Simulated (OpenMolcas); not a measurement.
## Pa⁴⁺: multiconfigurational calculation

Pa⁴⁺, among 8 point charges of −0.5 e at 2.43 Å, hexagonal bipyramid (D6h), axial distortion 1.09, whose field is part of the energies. Computed at this level: state-averaged SS-CASPT2, IPEA shift 0.25, imaginary shift 0.1 hartree, closed shells 6s 6p correlated, active space 1 electron in the shell 5f, basis ANO-RCC-VDZP, DKH2 scalar Hamiltonian, spin-orbit coupling by RASSI with atomic mean-field integrals (OpenMolcas).

**Results in brief**

| quantity | value |
| --- | --- |
| outcome | converged |
| energy of the lowest spin-free term | −27178.99411 hartree |
| energy of the lowest spin-orbit level | −27179.01024 hartree |
| CASPT2 correlation energy | −0.1530 hartree |
| largest spread among components of a term | 5.8 cm⁻¹ |
| lowest reference weight | 0.955 |
| hardware | 1 thread of Arm Neoverse V1, 24 GiB of memory available, shared host |
| wall time | 1.6 s |

**Remarks**

Caveats: point charges have no covalency.

**The input**
```
&GATEWAY
Coord
1

Pa 0.0 0.0 0.0
Basis=ANO-RCC-VDZP
Group=XYZ
NoMove
AngMom=0.0 0.0 0.0
AMFI
XField
4 Angstrom 0
2.430000 0.000000 0.000000 -0.500000
1.215000 2.104442 0.000000 -0.500000
1.215000 -2.104442 0.000000 -0.500000
0.000000 0.000000 2.648700 -0.500000
&SEWARD
&RASSCF
FileOrb=start.orb
Symmetry=2
Spin=2
nActEl=1 0 0
Inactive=21 22
Ras2=0 7
CIRoot=7 7 1
SDav=7
CIMx=300
Iter=120 100
PrWF=0.3
OrbListing=Nothing
MaxOrb=0
>>> COPY $Project.JobIph JOB001
&RASSI
NrOfJobIphs=1 7
1 2 3 4 5 6 7
IphNames
JOB001
EJob
SpinOrbit
DIPRint=1.0
SOCoupling=1000.0
Subsets=2
Property=9
'ANGMOM' 1 'ANGMOM' 2 'ANGMOM' 3 'MLTPL  1' 1 'MLTPL  1' 2 'MLTPL  1' 3
'AMFI' 1 'AMFI' 2 'AMFI' 3
SOProperty=3
'ANGMOM' 1 'ANGMOM' 2 'ANGMOM' 3
>>> COPY JOB001 $Project.JobIph
&CASPT2
Multistate=7 1 2 3 4 5 6 7
NoMult
Frozen=20 19
IPEA=0.25
Imaginary=0.1
MaxIter=60
WThr=0.0 0.3 0.05
PrWF=0.5
NoMix
```

The file start.orb holds starting orbitals from an earlier step. A driver script formed the levels outside the program, from RASSI's spin-orbit matrix and the CASPT2 energies (for multi-state variants, the effective Hamiltonian), averaged over the components of each term or state. The log and the time are those of the CASPT2 step.

Command:
```bash
OMP_NUM_THREADS=1 MOLCAS_MEM=2252 MOLCAS_PROJECT=a pymolcas a.inp > a.log  # once for each step of the input, in one work folder
```

**Log (extracts)**
```
--- CASPT2 ---
Orbital specifications:
      -----------------------

      Symmetry species                           1   2
                                                ag  au
      Frozen orbitals                           20  19
      Inactive orbitals                          1   3
      Active orbitals                            0   7
      Secondary orbitals                        21  13
      Deleted orbitals                           0   0
      Number of basis functions                 42  42
Type of calculation                        SS-CASPT2
      Fock operator                              state-specific
      IPEA shift                                 0.25
      Real shift                                 0.00
      Imaginary shift                            0.10
      The input orbitals will be transformed to quasi-canonical
Reference energy:      -27178.8411544907
      E2 (Non-variational):      -0.1528016262
      Shift correction:          -0.0001599215
      E2 (Variational):          -0.1529615478
      Total energy:          -27178.9941160385
      Residual norm:              0.0000001032
      Reference weight:           0.95482
      Contributions to the CASPT2 correlation energy
      Active & Virtual Only:         -0.0000000000
      One Inactive Excited:          -0.0330584630
      Two Inactive Excited:          -0.1197431633
Reference energy:      -27178.8411544902
      E2 (Non-variational):      -0.1527995466
      Shift correction:          -0.0001598988
      E2 (Variational):          -0.1529594455
      Total energy:          -27178.9941139357
      Residual norm:              0.0000001029
      Reference weight:           0.95482
      Contributions to the CASPT2 correlation energy
      Active & Virtual Only:         -0.0000000000
      One Inactive Excited:          -0.0330563747
      Two Inactive Excited:          -0.1197431719
::    CASPT2 Root  1     Total energy: -27178.99411604
::    CASPT2 Root  2     Total energy: -27178.99411394
::    CASPT2 Root  3     Total energy: -27178.99287795
::    CASPT2 Root  4     Total energy: -27178.99290415
::    CASPT2 Root  5     Total energy: -27178.99287001
::    CASPT2 Root  6     Total energy: -27178.98706270
::    CASPT2 Root  7     Total energy: -27178.98552369
```

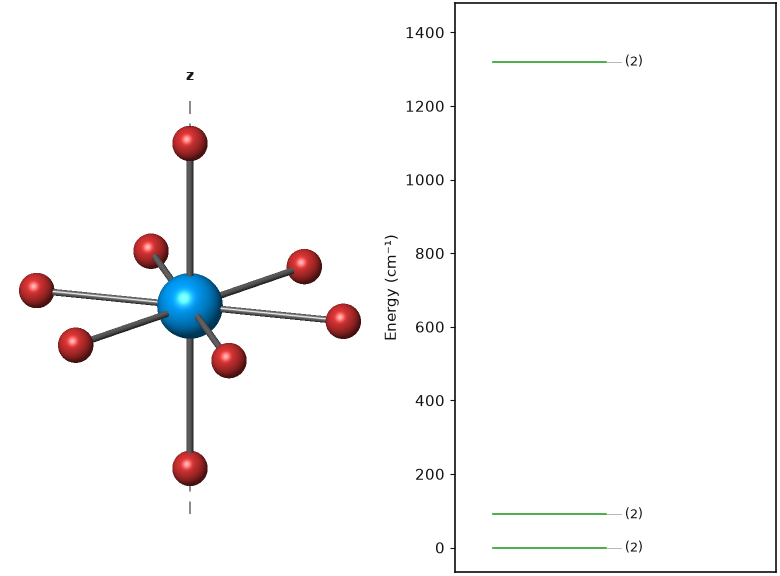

Figure 1. Pa⁴⁺ (5f) among 8 point charges of −0.5 e at 2.43 Å, arranged as: hexagonal bipyramid (D6h), axial distortion 1.09, with its levels. Labels give the representation in O, Td, D4 or D3 as the site allows (double group for half-integer spin) where it could be assigned and, in brackets, the degeneracy; spin-free states, where drawn, share the zero of the spin-orbit levels. The ground level is a Kramers doublet, 100 % from states of spin multiplicity 2, effective J = 2.50, with |mJ| = 1/2 the largest share (100 %). Its principal g values are 0.81, 2.59 and 2.59, easy-plane. The next level lies at 90 cm⁻¹. The lowest J multiplet spreads over 1,320 cm⁻¹.
